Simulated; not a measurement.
## Al_Li (+2) in a 54-atom cell of LiF (Fm-3m)

How does the lattice of LiF (Fm-3m) respond to Al_Li at charge +2, and which states lie at the filling edge? The model is a cell of 54 host atoms with 1 Li taken out and 1 Al put in.

Program: an electronic-structure code. Level of theory: plane-wave PAW DFT, PBEsol; relaxation and single points of a defect supercell at fixed charge in a uniform background. Results are calculated unless marked as measured.

### Step 1. The structure

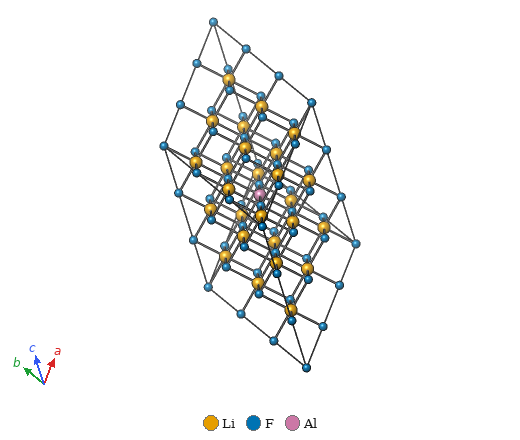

The cell as given, from a free direction (lithium orange, fluorine blue, aluminium pink). Bonds to atoms that aren't drawn are left out. Some periodic images of atoms are drawn too.

The cell holds 54 atoms: 26 Li, 27 F and 1 Al. Cell: a = 8.499 Å, b = 8.499 Å, c = 8.499 Å, α = 60.0°, β = 60.0°, γ = 60.0°. It derives from LiF (space group Fm-3m). Nearest the centre at fractional (0.667, 0.667, 0.333): Al51 at 0.00 Å, F28 at 2.00 Å, F34 at 2.00 Å, F32 at 2.00 Å, F44 at 2.00 Å, F46 at 2.00 Å, F50 at 2.00 Å, Li13 at 2.83 Å. The cell carries charge +2.

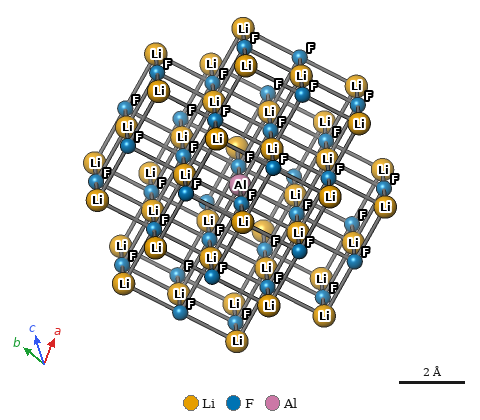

The atoms within 5 Å of the centre.

Screening for the image-charge correction: ε∞ = 2.09, ε0 = 9.46, from a response run on this crystal (DFPT, PBEsol) at that run's own cell.

The cell's shortest repeat is 8.5 Å.

### Step 2. Relaxation, PBEsol

Each atom starts 0.05 Å or so off its site in a random direction: a symmetric start keeps its symmetry, and would miss off-centre moves and Jahn–Teller distortions. Forces are taken at one point at (¼, ¼, ¼). The cell holds 2 electrons fewer than the neutral one, with a uniform background that keeps it neutral on the whole.

File qp2.relax/input.yaml:

```yaml
crystal:
  lattice:
    - [0.0, 6.00988155, 6.00988155]
    - [6.00988155, 0.0, 6.00988155]
    - [6.00988155, 6.00988155, 0.0]
  atoms:
    - { symbol: Li, position: [0.0, 0.0, 0.0] }
    - { symbol: F, position: [0.16666667, 0.16666667, 0.16666667] }
    - { symbol: Li, position: [0.0, 0.0, 0.33333333] }
    - { symbol: F, position: [0.16666667, 0.16666667, 0.5] }
    - { symbol: Li, position: [0.0, 0.0, 0.66666667] }
    - { symbol: F, position: [0.16666667, 0.16666667, 0.83333333] }
    - { symbol: Li, position: [0.0, 0.33333333, 0.0] }
    - { symbol: F, position: [0.16666667, 0.5, 0.16666667] }
    - { symbol: Li, position: [0.0, 0.33333333, 0.33333333] }
    - { symbol: F, position: [0.16666667, 0.5, 0.5] }
    - { symbol: Li, position: [0.0, 0.33333333, 0.66666667] }
    - { symbol: F, position: [0.16666667, 0.5, 0.83333333] }
    - { symbol: Li, position: [0.0, 0.66666667, 0.0] }
    - { symbol: F, position: [0.16666667, 0.83333333, 0.16666667] }
    - { symbol: Li, position: [0.0, 0.66666667, 0.33333333] }
    - { symbol: F, position: [0.16666667, 0.83333333, 0.5] }
    - { symbol: Li, position: [0.0, 0.66666667, 0.66666667] }
    - { symbol: F, position: [0.16666667, 0.83333333, 0.83333333] }
    - { symbol: Li, position: [0.33333333, 0.0, 0.0] }
    - { symbol: F, position: [0.5, 0.16666667, 0.16666667] }
    - { symbol: Li, position: [0.33333333, 0.0, 0.33333333] }
    - { symbol: F, position: [0.5, 0.16666667, 0.5] }
    - { symbol: Li, position: [0.33333333, 0.0, 0.66666667] }
    - { symbol: F, position: [0.5, 0.16666667, 0.83333333] }
    - { symbol: Li, position: [0.33333333, 0.33333333, 0.0] }
    - { symbol: F, position: [0.5, 0.5, 0.16666667] }
    - { symbol: Li, position: [0.33333333, 0.33333333, 0.33333333] }
    - { symbol: F, position: [0.5, 0.5, 0.5] }
    - { symbol: Li, position: [0.33333333, 0.33333333, 0.66666667] }
    - { symbol: F, position: [0.5, 0.5, 0.83333333] }
    - { symbol: Li, position: [0.33333333, 0.66666667, 0.0] }
    - { symbol: F, position: [0.5, 0.83333333, 0.16666667] }
    - { symbol: Li, position: [0.33333333, 0.66666667, 0.33333333] }
    - { symbol: F, position: [0.5, 0.83333333, 0.5] }
    - { symbol: Li, position: [0.33333333, 0.66666667, 0.66666667] }
    - { symbol: F, position: [0.5, 0.83333333, 0.83333333] }
    - { symbol: Li, position: [0.66666667, 0.0, 0.0] }
    - { symbol: F, position: [0.83333333, 0.16666667, 0.16666667] }
    - { symbol: Li, position: [0.66666667, 0.0, 0.33333333] }
    - { symbol: F, position: [0.83333333, 0.16666667, 0.5] }
    - { symbol: Li, position: [0.66666667, 0.0, 0.66666667] }
    - { symbol: F, position: [0.83333333, 0.16666667, 0.83333333] }
    - { symbol: Li, position: [0.66666667, 0.33333333, 0.0] }
    - { symbol: F, position: [0.83333333, 0.5, 0.16666667] }
    - { symbol: Li, position: [0.66666667, 0.33333333, 0.33333333] }
    - { symbol: F, position: [0.83333333, 0.5, 0.5] }
    - { symbol: Li, position: [0.66666667, 0.33333333, 0.66666667] }
    - { symbol: F, position: [0.83333333, 0.5, 0.83333333] }
    - { symbol: Li, position: [0.66666667, 0.66666667, 0.0] }
    - { symbol: F, position: [0.83333333, 0.83333333, 0.16666667] }
    - { symbol: Al, position: [0.66666667, 0.66666667, 0.33333333] }
    - { symbol: F, position: [0.83333333, 0.83333333, 0.5] }
    - { symbol: Li, position: [0.66666667, 0.66666667, 0.66666667] }
    - { symbol: F, position: [0.83333333, 0.83333333, 0.83333333] }
  host:
    repeats: [3, 3, 3]
    atoms:
      - { symbol: Li, position: [0.0, 0.0, 0.0] }
      - { symbol: F, position: [0.5, 0.5, 0.5] }
total_charge: 2
basis:
  ecutwfc: 420
  xc_grid: 2
hamiltonian:
  xc: pbesol
  pseudopotentials: { kind: paw, paw: { folder: soft_1 }, xc_functional: pbe }
kpoints:
  mp_grid: { grid: [1, 1, 1], shift: [0.25, 0.25, 0.25] }
scf:
  occupations: { method: fixed }
  max_iter: 60
output:
  forces: true
  charged_corrections:
    epsilon: 2.09
    static_epsilon: 9.46
    defect_position: [0.666667, 0.666667, 0.333333]
relax:
  f_tol: 0.02
  max_steps: 80
  random_displacement: { amplitude: 0.05, seed: 8210 }
checkpoint:
  write: "../qp2.relax.run"
  compress: false
  write_wavefunctions: true
  write_every: 100000
```

On the command line:

```console
$ dft run input.yaml --threads 4 --pin off --max-ram 7536MiB --backend cpu --events-out ev --progress --plain --runs-dir out
```

Numbers of over 12 decimals in the logs are rounded to 6 here.

Log:

```text
[... repeated set-up lines and file paths are left out, and long positions are rounded to six places ...]
Engine: dft, aarch64-unknown-linux-gnu
Pseudopotentials: kind: paw
Pseudopotential: Li, paw, valence charge 3, recommended cutoff 420 eV (normal), soft_1/Li.paw
Pseudopotential: F, paw, valence charge 7, recommended cutoff 420 eV (normal), soft_1/F.paw
Pseudopotential: Al, paw, valence charge 3, recommended cutoff 420 eV (normal), soft_1/Al.paw
Functional definition: PBEsol
  exchange = pbesol_x
  correlation = pbesol_c
Crystal: 54 atoms, lattice volume = 434.138 Å³
Basis set: ecut = 420 eV, 8441 PW (Γ), exchange–correlation on 120×120×120 points (8 copies of the dense FFT grid, shifted against one another)
Bands: 188, of which v1, the nominal top of the filled ones, is band 134 counted from 1 (133 counted from 0)
Symmetry: 1 space group operations
k-points: 1
Non-local potential: Li, projectors of the file, l = 0: 3, l = 1: 2, l = 2: 1
Non-local potential: F, projectors of the file, l = 0: 2, l = 1: 2, l = 2: 1
Non-local potential: Al, projectors of the file, l = 0: 2, l = 1: 2, l = 2: 1
PAW form: soft (Blöchl's): semilocal exchange-correlation on the pseudo side does not see the compensation charge
PAW frozen core: F, regenerated for the run's functional, and the local potential with it (the file was generated under x = pbe(κ = 0.804, μ = 0.219515), c = pbe(β = 0.066725))
PAW frozen core: Al, regenerated for the run's functional, and the local potential with it (the file was generated under x = pbe(κ = 0.804, μ = 0.219515), c = pbe(β = 0.066725))
PAW one-centre angular grid: Li, 110 points (default); XC on 64 Gauss nodes
PAW one-centre angular grid: F, 110 points (default); XC on 64 Gauss nodes
PAW one-centre angular grid: Al, 110 points (default); XC on 64 Gauss nodes
Initial density: superposition of atomic densities (chi_scale 0.1, normalization cell, long waves kept (reshape's long-wave potential 0.08 eV rms))
Initial wavefunctions: pseudopotential atomic-orbital guess
Functional: x = pbesol(κ = 0.804, μ = 0.123457), c = pbesol(β = 0.046)
SCF iter   1: F=—  HF=-27507.093992 eV  |F-HF|=—  |Δ(HF+E_count)|=         —  Δρ=6.27e-2  dr2=1.46e1  ethr=3.10e-3  ⟨swp⟩=5.0  Hψ=572  notcnv=0  defer=45
preconditioner: auto → Resta (q_TF=auto, 2.518 Å⁻¹)  ε∞=2.7  [insulator: Δε(μ)=7.969 eV  Ē_g=19.837 eV  n_scr=112 (ndim 8)  ℏωp=26.2 eV  f_vac=0.000  ε∞_Penn≈2.7]
SCF iter   2: F=—  HF=-27507.201445 eV  |F-HF|=—  |Δ(HF+E_count)|=   1.07e-1  Δρ=3.59e-2  dr2=4.95e0  ethr=3.10e-3  ⟨swp⟩=2.0  Hψ=278  notcnv=0  defer=49
SCF iter   3: F=—  HF=-27507.141674 eV  |F-HF|=—  |Δ(HF+E_count)|=   5.98e-2  Δρ=1.55e-2  dr2=6.49e-1  ethr=1.85e-3  ⟨swp⟩=3.0  Hψ=310  notcnv=0  defer=50
SCF iter   4: F=—  HF=-27506.958900 eV  |F-HF|=—  |Δ(HF+E_count)|=   1.83e-1  Δρ=2.93e-3  dr2=3.00e-2  ethr=2.42e-4  ⟨swp⟩=2.0  Hψ=307  notcnv=0  defer=51
SCF iter   5: F=—  HF=-27506.966411 eV  |F-HF|=—  |Δ(HF+E_count)|=   7.51e-3  Δρ=8.64e-4  dr2=2.00e-3  ethr=1.12e-5  ⟨swp⟩=3.0  Hψ=222  notcnv=0  defer=52
SCF iter   6: F=—  HF=-27506.966811 eV  |F-HF|=—  |Δ(HF+E_count)|=   4.00e-4  Δρ=4.96e-4  dr2=6.16e-4  ethr=7.46e-7  ⟨swp⟩=2.0  Hψ=248  notcnv=0  defer=52
SCF iter   7: F=—  HF=-27506.966668 eV  |F-HF|=—  |Δ(HF+E_count)|=   1.43e-4  Δρ=8.29e-5  dr2=1.75e-5  ethr=2.30e-7  ⟨swp⟩=2.0  Hψ=244  notcnv=0  defer=52
SCF iter   8: F=-27506.966679 eV  HF=-27506.966679 eV  |F-HF|=5.33e-7  |Δ(HF+E_count)|=   1.12e-5  Δρ=2.53e-5  dr2=1.56e-6  ethr=3.73e-9  ⟨swp⟩=3.0  Hψ=460  notcnv=0
SCF 1 converged in 8 iterations: F = -27506.966679 eV  dr2 = 1.56e-6
  greatest PAW one-centre occupation: 1.000 electrons in one spin orbital (limit 2), on the Li atom at site 8 (counted from 0), in its partial waves of l = 0
relax step   1: F+E_penalty+E_count = -27506.96667854 eV  Δ(F+E_penalty+E_count) = +0.000e0 eV  max|allowed force component| = 3.094e0 eV/Å  Δτ_max = 0.0000 Å  (8 SCF iters, dr2 threshold 1.00e-5 eV, accepted)
[... the SCF cycles and remarks between the steps are left out from here to the last step ...]
relax step   2: F+E_penalty+E_count = -27508.91116933 eV  Δ(F+E_penalty+E_count) = -1.944e0 eV  max|allowed force component| = 1.968e0 eV/Å  Δτ_max = 0.1004 Å  (5 SCF iters, dr2 threshold 1.00e-4 eV, accepted)
relax step   3: F+E_penalty+E_count = -27509.75927690 eV  Δ(F+E_penalty+E_count) = -8.481e-1 eV  max|allowed force component| = 7.105e-1 eV/Å  Δτ_max = 0.1600 Å  (6 SCF iters, dr2 threshold 1.00e-4 eV, accepted)
relax step   4: F+E_penalty+E_count = -27509.83726978 eV  Δ(F+E_penalty+E_count) = -7.799e-2 eV  max|allowed force component| = 1.221e-1 eV/Å  Δτ_max = 0.0612 Å  (5 SCF iters, dr2 threshold 6.58e-5 eV, accepted)
relax step   5: F+E_penalty+E_count = -27509.84764914 eV  Δ(F+E_penalty+E_count) = -1.038e-2 eV  max|allowed force component| = 2.369e-3 eV/Å  Δτ_max = 0.0154 Å  (5 SCF iters, dr2 threshold 9.32e-7 eV, accepted)
iter 1 solved again at ethr=2.28e-10 eV; its pass at ethr=3.10e-3 eV (dr2=6.11e-7 eV) is discarded
SCF iter   1: F=—  HF=-27509.847731 eV  |F-HF|=—  |Δ(HF+E_count)|=         —  Δρ=1.26e-5  dr2=6.12e-7  ethr=2.28e-10  ⟨swp⟩=1.0  Hψ=438  notcnv=0  defer=45
SCF iter   2: F=—  HF=-27509.847649 eV  |F-HF|=—  |Δ(HF+E_count)|=   8.18e-5  Δρ=6.32e-6  dr2=2.06e-7  ethr=2.28e-10  ⟨swp⟩=2.0  Hψ=277  notcnv=0  defer=45
SCF iter   3: F=-27509.847649 eV  HF=-27509.847649 eV  |F-HF|=1.98e-8  |Δ(HF+E_count)|=   3.63e-8  Δρ=3.65e-6  dr2=5.31e-8  ethr=3.73e-11  ⟨swp⟩=3.0  Hψ=460  notcnv=0
SCF 6 converged in 3 iterations: F = -27509.847649 eV  dr2 = 5.31e-8
relax step   6: F+E_penalty+E_count = -27509.84764928 eV  Δ(F+E_penalty+E_count) = -1.433e-7 eV  max|allowed force component| = 2.300e-3 eV/Å  Δτ_max = 0.0000 Å  (3 SCF iters, accepted)
NSCF: frozen V_eff on 1 k-points
the band table was solved once a step of the walk had ended and its energy, with any forces and stress, was formed, with the checks that follow a solve (910 applications of the Hamiltonian). They found nothing against the state; [...]
SCF converged after 3 iterations
Free energy (F): -27509.847649 eV
Harris-Foulkes:  -27509.847649 eV  (|F-HF|=1.98e-8)
Internal energy: -27509.847649 eV  (E = F + TS)
E sigma→0 (E₀):  -27509.847649 eV
Fermi energy:    1.260488 eV
--- Per-component energies (eV) ---
  E_band       = -3032.890001
  E_kinetic    = 5816.777725
  E_local      = -17461.582635  (includes V_loc(G=0)·N_el)
  E_nonlocal   = 1864.791890
  E_hartree    = 6069.608317
  E_xc         = -2332.142104
  E_vxc        = -2993.598408  (∫ρ·V_xc dr)
  E_paw        = -6397.127689  (= ΣΔE_a)
  E_vpaw       = -2398.527939  (= ΣTr[D̂ρ^β])
  E_aug_tail   = 0.026008  (compensation charges beyond the density's cutoff)
  E_ewald      = -15071.364254
  E_core_change = 1.165091  (= ΣΔE_core)
  E_smearing   = -0.000000  (= −TS)
  E_closure    = -0.000000  (closes the sum)
  E_deformation_potential = 31.958477  (in the stress; not in F)
  Σ components = -27509.847649   (vs F -27509.847649, Δ=0.00e0)
--- Forces (eV/Å), atoms counted from 1 ---
  atom   1  Li     0.00028911     0.00016660    -0.00101123
  atom   2  F      0.00044398    -0.00022051    -0.00014473
  [... 25 atoms left out ...]
  atom  28  F      0.00022904    -0.00005318    -0.00188074
  [... 3 atoms left out ...]
  atom  32  F      0.00034320    -0.00230003     0.00063522
  [... 1 atom left out ...]
  atom  34  F      0.00210252    -0.00055633     0.00042542
  atom  35  Li     0.00077320     0.00097832    -0.00221633
  [... 8 atoms left out ...]
  atom  44  F     -0.00138498     0.00004656    -0.00053647
  [... 1 atom left out ...]
  atom  46  F      0.00046655     0.00210360     0.00011498
  atom  47  Li     0.00000745     0.00063977    -0.00130442
  [... 2 atoms left out ...]
  atom  50  F      0.00006912    -0.00068798     0.00226594
  atom  51  Al    -0.00090253     0.00009562    -0.00013757
  [... 1 atom left out ...]
  atom  53  Li    -0.00001665     0.00186214    -0.00015847
  [... 1 atom left out ...]
  max |Σ_I F_I| component: 1.26e-5 eV/Å
--- Charged-cell corrections in eV (Makov–Payne, q = +2.000 e, ε = 9.460) ---
  F (periodic)     = -27509.847649  (uncorrected; the corrections below are reported, never added to it)
  E_corr1          = +1.161237  (monopole, q²α_M/2εL)
  F Makov-Payne    = -27508.686412  (F + E_corr1; no measured alignment; for a localised charge, not one spread in a band: unchecked)
  no potential alignment in this run, which stands beside a crystal: run the host's input off dft write-host-input, and read the two finished runs by dft place-levels (neither reads a slab, a wire or a sheet, whose cell leaves a vacuum)
--- Band table (eV) ---
  k-point 0: bands = ["-38.8411", "-38.8215", "-38.8153", "-38.8153", [... 180 left out ...] "18.4063", "18.5904", "18.5906", "18.7095"]
--- Relaxed structure (6 steps of the walk, 6 accepted, 0 SCFs on fresh bases) ---
  F+E_penalty+E_count = -27509.84764928 eV   max|allowed force component| = 2.300e-3 eV/Å
  atoms:
    - { symbol: Li, position: [0.005392, 0.007186, -0.006982] }
    - { symbol: F, position: [0.166304, 0.168080, 0.164044] }
    [... 25 atoms left out ...]
    - { symbol: F, position: [0.515019, 0.516762, 0.483474] }
    [... 3 atoms left out ...]
    - { symbol: F, position: [0.514999, 0.819347, 0.180906] }
    [... 1 atom left out ...]
    - { symbol: F, position: [0.514985, 0.819313, 0.483473] }
    - { symbol: Li, position: [0.319152, 0.668156, 0.679229] }
    [... 8 atoms left out ...]
    - { symbol: F, position: [0.817616, 0.516782, 0.180866] }
    [... 1 atom left out ...]
    - { symbol: F, position: [0.817587, 0.516725, 0.483441] }
    - { symbol: Li, position: [0.666300, 0.320954, 0.679292] }
    [... 2 atoms left out ...]
    - { symbol: F, position: [0.817574, 0.819330, 0.180878] }
    - { symbol: Al, position: [0.666293, 0.668053, 0.332170] }
    [... 1 atom left out ...]
    - { symbol: Li, position: [0.666297, 0.668197, 0.679305] }
    [... 1 atom left out ...]
```

Run time: 19 s. Hardware: 4 threads of Arm Neoverse V1, shared host; peak memory 0.8 GiB.

The steps of the relaxation:

```csv
step,energy less that of the first step (eV),largest force component (eV/Å)
1,0.0000,3.0941
2,-1.9445,1.9682
3,-2.7926,0.7105
4,-2.8706,0.1221
5,-2.8810,0.0024
6,-2.8810,0.0023
```

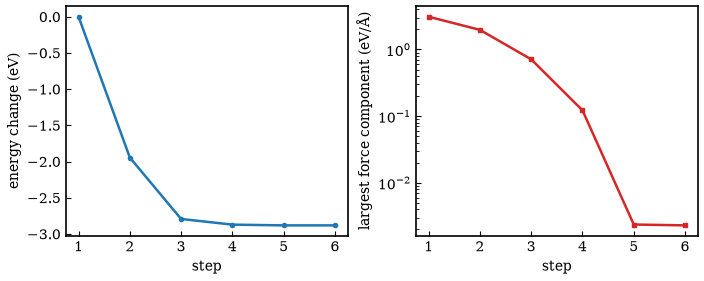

Energy and largest force along the relaxation.

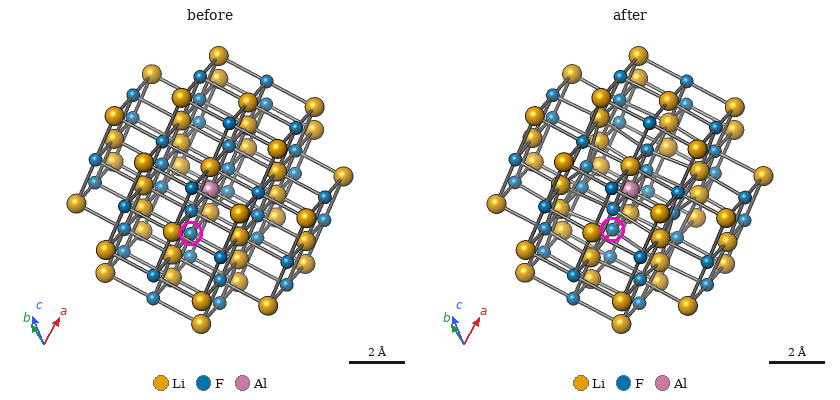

Before and after: the atoms that start within 5 Å of the centre. F32, which moves most, is ringed if it is among them.

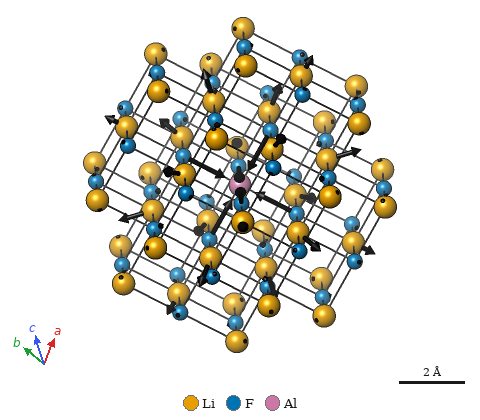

Displacements in the relaxation from the typed sites near the centre, exaggerated, the mean shift taken out; the longest in the cell stands for 0.19 Å.

The atoms that moved most (Å, from the sites as typed, ahead of the random displacement, the mean shift of all atoms taken out):

```csv
atom,dx,dy,dz,length
F32,0.000,0.185,0.000,0.185
F50,0.000,0.000,-0.185,0.185
F34,-0.185,0.000,0.000,0.185
F28,0.000,0.000,0.185,0.185
F44,0.185,0.000,0.000,0.185
F46,0.000,-0.185,0.000,0.185
Li53,0.084,0.083,0.001,0.118
Li33,-0.001,-0.084,-0.083,0.118
```

The largest force component ends at 0.0023 eV/Å, within the tolerance of 0.02 eV/Å. The energy fell by 2.88 eV, counted from the randomly displaced start.

Neighbours of Al51 at the end:

```csv
atom,distance (Å)
F50,1.818
F32,1.818
F34,1.818
F46,1.818
F28,1.818
F44,1.818
Li9,2.950
Li35,2.950
Li47,2.950
Li37,2.950
Li13,2.951
Li21,2.951
Li45,2.951
Li49,2.951
Li15,2.951
Li39,2.951
```

(Continued in part 2 of 2.)

[Logs are printed without paths, hosts, clocks, repeated set-up lines and the standing remarks that a program may print on its own settings, such as how far it seeks lower states.]

[Hosts, paths, dates, database ids (printed as entryN), source tags and the programs' standing remarks are cut or masked in the printed files.]

[A defect's name tells the site on which it was built; relaxed atoms can leave that site.]

[For some hosts the program warned that the k-mesh of the response run may be too coarse for force constants and the static dielectric constant; such warnings are not shown here.]
